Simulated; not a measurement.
# C₅H₁₀: one molecule under many settings

How do the results and run time of C₅H₁₀ respond when the settings are drawn wide?

Computed with an electronic-structure code, Gaussian basis. Level: the settings change from run to run.

## Step 1: The relaxed structure

The geometry comes from an earlier relaxation with PBE0-D4 in a triple-zeta def2 set; it is a stationary point, not always the lowest conformer.

SMILES `C1CCCC1`, 15 atoms, charge 0, spin multiplicity 1.

Atoms are counted from 1 here; the program's logs count them from 0.

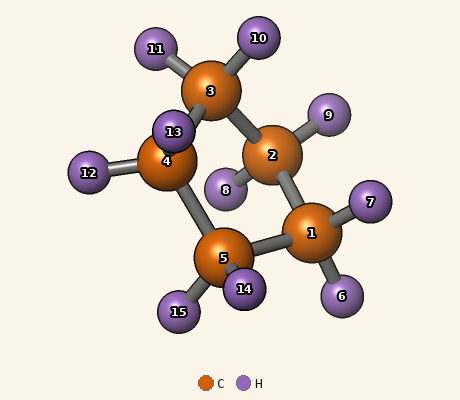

The structure; carbon orange, hydrogen purple; atoms are numbered from 1 in the order of the file.

Geometry (Å):

```mol
C5H10
  3D, bonds by distance, orders not assigned

 15 15  0  0  0  0  0  0  0  0999 V2000
   -0.7980    0.9428    0.3183 C   0  0
   -0.2731   -0.1502    1.2405 C   0  0
    0.9901   -0.6278    0.5264 C   0  0
    0.6697   -0.5128   -0.9779 C   0  0
   -0.6110    0.3423   -1.0744 C   0  0
   -1.8315    1.2296    0.5248 H   0  0
   -0.1808    1.8416    0.4284 H   0  0
   -1.0051   -0.9637    1.2982 H   0  0
   -0.0844    0.1921    2.2605 H   0  0
    1.8228    0.0338    0.7834 H   0  0
    1.2867   -1.6372    0.8182 H   0  0
    0.5149   -1.4959   -1.4275 H   0  0
    1.4991   -0.0525   -1.5189 H   0  0
   -0.5528    1.1008   -1.8577 H   0  0
   -1.4686   -0.2935   -1.3131 H   0  0
  1  2  8  0
  2  3  8  0
  3  4  8  0
  4  5  8  0
  1  6  8  0
  1  7  8  0
  2  8  8  0
  2  9  8  0
  3 10  8  0
  3 11  8  0
  4 12  8  0
  4 13  8  0
  5 14  8  0
  5 15  8  0
  1  5  8  0
M  END
```

## Step 2: RPBE/ANO-RCC-VTZP

Set apart from the defaults: coordinates scaled by 1.25.

The input, in.yaml:

```yaml
crystal:
  periodic: [false, false, false]
  atoms:
    - {symbol: C, position_ang: [-0.997449, 1.178502, 0.397877]}
    - {symbol: C, position_ang: [-0.341318, -0.187740, 1.550628]}
    - {symbol: C, position_ang: [1.237664, -0.784688, 0.657993]}
    - {symbol: C, position_ang: [0.837180, -0.641027, -1.222377]}
    - {symbol: C, position_ang: [-0.763719, 0.427904, -1.343056]}
    - {symbol: H, position_ang: [-2.289427, 1.536975, 0.655943]}
    - {symbol: H, position_ang: [-0.225998, 2.302003, 0.535523]}
    - {symbol: H, position_ang: [-1.256335, -1.204637, 1.622720]}
    - {symbol: H, position_ang: [-0.105515, 0.240156, 2.825642]}
    - {symbol: H, position_ang: [2.278474, 0.042254, 0.979306]}
    - {symbol: H, position_ang: [1.608316, -2.046558, 1.022797]}
    - {symbol: H, position_ang: [0.643620, -1.869934, -1.784369]}
    - {symbol: H, position_ang: [1.873924, -0.065571, -1.898652]}
    - {symbol: H, position_ang: [-0.691030, 1.376002, -2.322108]}
    - {symbol: H, position_ang: [-1.835764, -0.366890, -1.641367]}
basis:
  gaussian: {orbitals: ANO-RCC-VTZP}
hamiltonian: {xc: {name: RPBE}}
```

On the command line:

```
$ dft run in.yaml --threads 4 --pin off --events-out ev --progress --plain --max-ram 10444MiB
```

What it wrote:

```text
Functional definition: RPBE
  name "RPBE"
  cite "Hammer, Hansen & Nørskov, Phys. Rev. B 59, 7413 (1999) doi:10.1103/PhysRevB.59.7413"
  cite "Perdew, Burke & Ernzerhof, Phys. Rev. Lett. 77, 3865 (1996) doi:10.1103/PhysRevLett.77.3865"
  parameter kappa = 0.804
  parameter beta = 0.06672455060314922
  exchange = rpbe_x(kappa = kappa, mu = beta*pi^2/3)
  correlation = pbe_c(beta = beta)
1645 factors; their error is unknown
mean field evaluation 1: about -5332.8083 eV, gradient 5.1e1 eV
mean field evaluation 2: about -5299.6647 eV, gradient 1.1e2 eV
mean field evaluation 4: about -5340.7671 eV, gradient 2.5e0 eV
mean field evaluation 8: about -5340.7180 eV, gradient 6.2e-1 eV
mean field evaluation 16: about -5340.7186 eV, gradient 3.2e-4 eV
mean field -5340.71855364 eV, -196.2677867773 hartree, gradient 3.5e-5 eV, S^2 0.000000; 0 other end points of the search recorded, 0 dependent functions left out
reference -5340.71865449 eV, -196.2677904835 hartree; 20, 20 occupied and 270, 270 virtual orbitals, 1645 factors
Total energy: -5340.71865449 eV, -196.2677904835 hartree
Relativity: scalar
```

Wall time 4.7 s (4 threads of Arm Neoverse V2, shared host).

## Step 3: PBEsol/aug-cc-pVTZ

This run has relativity set to scalar.

The input, in.yaml:

```yaml
crystal:
  periodic: [false, false, false]
  atoms:
    - {symbol: C, position_ang: [-0.797960, 0.942802, 0.318302]}
    - {symbol: C, position_ang: [-0.273054, -0.150192, 1.240502]}
    - {symbol: C, position_ang: [0.990131, -0.627751, 0.526394]}
    - {symbol: C, position_ang: [0.669744, -0.512822, -0.977901]}
    - {symbol: C, position_ang: [-0.610975, 0.342323, -1.074445]}
    - {symbol: H, position_ang: [-1.831541, 1.229580, 0.524754]}
    - {symbol: H, position_ang: [-0.180799, 1.841602, 0.428419]}
    - {symbol: H, position_ang: [-1.005068, -0.963710, 1.298176]}
    - {symbol: H, position_ang: [-0.084412, 0.192125, 2.260514]}
    - {symbol: H, position_ang: [1.822779, 0.033804, 0.783445]}
    - {symbol: H, position_ang: [1.286653, -1.637246, 0.818238]}
    - {symbol: H, position_ang: [0.514896, -1.495948, -1.427495]}
    - {symbol: H, position_ang: [1.499140, -0.052457, -1.518922]}
    - {symbol: H, position_ang: [-0.552824, 1.100801, -1.857687]}
    - {symbol: H, position_ang: [-1.468611, -0.293512, -1.313093]}
basis:
  gaussian: {orbitals: aug-cc-pVTZ}
hamiltonian: {xc: {name: PBEsol}, pseudopotentials: {relativity: scalar}}
```

Launched as before.

What it wrote:

```text
Functional definition: PBEsol
  name "PBEsol"
  cite "Perdew et al., Phys. Rev. Lett. 100, 136406 (2008) doi:10.1103/PhysRevLett.100.136406"
  cite "Perdew, Burke & Ernzerhof, Phys. Rev. Lett. 77, 3865 (1996) doi:10.1103/PhysRevLett.77.3865"
  parent pbesol
  exchange = pbesol_x
  correlation = pbesol_c
1625 factors; their error is unknown
mean field evaluation 1: about -5298.1872 eV, gradient 9.6e1 eV
mean field evaluation 2: about -5171.8348 eV, gradient 2.4e2 eV
mean field evaluation 4: about -5320.8647 eV, gradient 7.0e0 eV
mean field evaluation 8: about -5320.9245 eV, gradient 6.3e-1 eV
mean field evaluation 16: about -5320.9250 eV, gradient 8.6e-5 eV
mean field -5320.92502166 eV, -195.5403878935 hartree, gradient 4.3e-5 eV, S^2 0.000000; 0 other end points of the search recorded, 0 dependent functions left out
reference -5320.92509222 eV, -195.5403904864 hartree; 20, 20 occupied and 440, 440 virtual orbitals, 1625 factors
Total energy: -5320.92509222 eV, -195.5403904864 hartree
Relativity: scalar
```

It took 5.5 s on 4 threads of Arm Neoverse V2, shared host; peak memory 0.91 GiB.

## Step 4: r2SCAN50/def2-mTZVPP

This run has atoms shaken by 0.15 Å, D3(BJ) with three-body dispersion.

The input, in.yaml:

```yaml
crystal:
  periodic: [false, false, false]
  atoms:
    - {symbol: C, position_ang: [-0.719563, 0.723838, 0.337254]}
    - {symbol: C, position_ang: [-0.367859, -0.084669, 1.275507]}
    - {symbol: C, position_ang: [1.066996, -0.628336, 0.604381]}
    - {symbol: C, position_ang: [0.809949, -0.496116, -0.992833]}
    - {symbol: C, position_ang: [-0.351457, 0.164859, -1.236096]}
    - {symbol: H, position_ang: [-1.603510, 1.200060, 0.482232]}
    - {symbol: H, position_ang: [-0.097901, 1.685935, 0.216955]}
    - {symbol: H, position_ang: [-0.865701, -0.794649, 1.308400]}
    - {symbol: H, position_ang: [0.016994, 0.374743, 2.213039]}
    - {symbol: H, position_ang: [1.764427, -0.132671, 0.752832]}
    - {symbol: H, position_ang: [1.311445, -1.721403, 0.771981]}
    - {symbol: H, position_ang: [0.622193, -1.397106, -1.441988]}
    - {symbol: H, position_ang: [1.297383, 0.046061, -1.781460]}
    - {symbol: H, position_ang: [-0.623601, 1.498680, -1.691026]}
    - {symbol: H, position_ang: [-1.249835, -0.385799, -1.184613]}
basis:
  gaussian: {orbitals: def2-mTZVPP}
hamiltonian: {xc: {name: r2SCAN50}, dispersion: d3bjatm}
```

The command is unchanged.

What it wrote, shortened:

```text
Functional definition: r2SCAN50
  name "r2SCAN50"
  cite "Bursch, Neugebauer, Ehlert & Grimme, J. Chem. Phys. 156, 134105 (2022) doi:10.1063/5.0086040"
  cite "Furness, Kaplan, Ning, Perdew & Sun, J. Phys. Chem. Lett. 11, 8208 (2020) doi:10.1021/acs.jpclett.0c02405"
  cite "Furness, Kaplan, Ning, Perdew & Sun, J. Phys. Chem. Lett. 11, 9248 (2020) doi:10.1021/acs.jpclett.0c03077"
  parent r2scan
[...]
1705 factors; their error is unknown
[...]
mean field -5337.40064499 eV, -196.1458558833 hartree, gradient 5.0e-5 eV, S^2 0.000000; 0 other end points of the search recorded, 0 dependent functions left out
reference -5337.40065069 eV, -196.1458560926 hartree; 20, 20 occupied and 125, 125 virtual orbitals, 1705 factors
Total energy: -5337.51095519 eV, -196.1499097085 hartree
```

It took 2.2 s on 4 threads of Arm Neoverse V2, shared host.

## Step 5: wPBEh/def2-SVPD

This run has multiplicity 3, high accuracy, the search for lower states set to off.

The input, in.yaml:

```yaml
crystal:
  periodic: [false, false, false]
  atoms:
    - {symbol: C, position_ang: [-0.797960, 0.942802, 0.318302]}
    - {symbol: C, position_ang: [-0.273054, -0.150192, 1.240502]}
    - {symbol: C, position_ang: [0.990131, -0.627751, 0.526394]}
    - {symbol: C, position_ang: [0.669744, -0.512822, -0.977901]}
    - {symbol: C, position_ang: [-0.610975, 0.342323, -1.074445]}
    - {symbol: H, position_ang: [-1.831541, 1.229580, 0.524754]}
    - {symbol: H, position_ang: [-0.180799, 1.841602, 0.428419]}
    - {symbol: H, position_ang: [-1.005068, -0.963710, 1.298176]}
    - {symbol: H, position_ang: [-0.084412, 0.192125, 2.260514]}
    - {symbol: H, position_ang: [1.822779, 0.033804, 0.783445]}
    - {symbol: H, position_ang: [1.286653, -1.637246, 0.818238]}
    - {symbol: H, position_ang: [0.514896, -1.495948, -1.427495]}
    - {symbol: H, position_ang: [1.499140, -0.052457, -1.518922]}
    - {symbol: H, position_ang: [-0.552824, 1.100801, -1.857687]}
    - {symbol: H, position_ang: [-1.468611, -0.293512, -1.313093]}
basis:
  gaussian: {orbitals: def2-SVPD}
magnetization: {spin_polarized: true, initial_magnetization: 2}
hamiltonian: {xc: {name: wPBEh}}
accuracy: high
scf: {lower_state_search: off}
```

Same command.

What it wrote, shortened:

```text
Functional definition: wPBEh
  name "wPBEh"
  cite "Heyd, Scuseria & Ernzerhof, J. Chem. Phys. 118, 8207 (2003) doi:10.1063/1.1564060"
  cite "Krukau, Vydrov, Izmaylov & Scuseria, J. Chem. Phys. 125, 224106 (2006) doi:10.1063/1.2404663"
  cite "Heyd & Scuseria, J. Chem. Phys. 120, 7274 (2004) doi:10.1063/1.1668634"
  cite "Ernzerhof & Perdew, J. Chem. Phys. 109, 3313 (1998) doi:10.1063/1.476928"
  cite "Perdew, Burke & Ernzerhof, Phys. Rev. Lett. 77, 3865 (1996) doi:10.1103/PhysRevLett.77.3865"
  parent pbe
[...]
3662 factors; integrals over basis functions are off by at most 3.2e-9 eV
152 factors; integrals over basis functions are off by at most 8.6e-10 eV
[...]
mean field -5330.71882140 eV, -195.9003033953 hartree, gradient 5.0e-8 eV, S^2 2.002663; 0 other end points of the search recorded, 0 dependent functions left out
reference -5330.71882596 eV, -195.9003035629 hartree; 21, 19 occupied and 159, 161 virtual orbitals, 3662 factors
Total energy: -5330.71882596 eV, -195.9003035629 hartree
Checks for a lower state left out: stability, starts, cluster_reference, orbital_swaps, neighbouring_geometries, increment
```

It took 15 s on 4 threads of Arm Neoverse V2, shared host; peak memory 1.1 GiB.

⟨S²⟩ 2.003.

## Step 6: wB97X/def2-TZVPP

Set apart from the defaults: relativity set to none, high accuracy.

in.yaml: that of step 5 with these lines changed.

```diff
@@ -19,6 +19,5 @@
 basis:
-  gaussian: {orbitals: def2-SVPD}
-magnetization: {spin_polarized: true, initial_magnetization: 2}
-hamiltonian: {xc: {name: wPBEh}}
+  gaussian: {orbitals: def2-TZVPP}
+hamiltonian: {xc: {name: wB97X}, pseudopotentials: {relativity: none}}
 accuracy: high
-scf: {lower_state_search: off}
+output: {forces: true}
```

The command is unchanged.

What it wrote, shortened:

```text
Functional definition: wB97X
  name "wB97X"
  cite "Chai & Head-Gordon, J. Chem. Phys. 128, 084106 (2008) doi:10.1063/1.2834918"
  cite "Becke, J. Chem. Phys. 107, 8554 (1997) doi:10.1063/1.475007"
[...]
  # The coefficients of nought are those of the uniform gas.
[...]
      + exact_x_lr(omega)
[...]
      + integral(e_c_pw_opposite_spin*poly(b97_u_opposite, 1, cos1, cos2, cos3, cos4))
5356 factors; integrals over basis functions are off by at most 5.5e-9 eV
534 factors; integrals over basis functions are off by at most 2.5e-9 eV
[...]
mean field -5349.14561383 eV, -196.5774755270 hartree, gradient 6.1e-8 eV, S^2 0.000000; 0 other end points of the search recorded, 0 dependent functions left out
[...]
reference -5349.14561007 eV, -196.5774753888 hartree; 20, 20 occupied and 275, 275 virtual orbitals, 5356 factors
Total energy: -5349.14561007 eV, -196.5774753888 hartree
[...]
Atom 5 at    -1.831541     1.229580     0.524754 Å, force     0.052629    -0.017571    -0.011181 eV/Å
Atom 6 at    -0.180799     1.841602     0.428419 Å, force    -0.029970    -0.046095    -0.005461 eV/Å
Atom 7 at    -1.005068    -0.963710     1.298176 Å, force     0.036869     0.041090    -0.004588 eV/Å
Atom 8 at    -0.084412     0.192125     2.260514 Å, force    -0.007904    -0.015428    -0.054125 eV/Å
Atom 9 at     1.822779     0.033804     0.783445 Å, force    -0.042370    -0.030504    -0.011812 eV/Å
Atom 10 at     1.286653    -1.637246     0.818238 Å, force    -0.017397     0.049481    -0.016041 eV/Å
Atom 11 at     0.514896    -1.495948    -1.427495 Å, force     0.007372     0.047320     0.024212 eV/Å
Atom 12 at     1.499140    -0.052457    -1.518922 Å, force    -0.041862    -0.020701     0.026732 eV/Å
Atom 13 at    -0.552824     1.100801    -1.857687 Å, force    -0.000232    -0.036833     0.040747 eV/Å
Atom 14 at    -1.468611    -0.293512    -1.313093 Å, force     0.041426     0.030754     0.014340 eV/Å
Dipole moment:    -0.002037     0.001513     0.003149 e Å
```

It took 52 s on 4 threads of Arm Neoverse V2, shared host; peak memory 3.5 GiB.

Largest force 0.168 eV/Å, dipole 0.02 D.

[end of part 1 of 2]
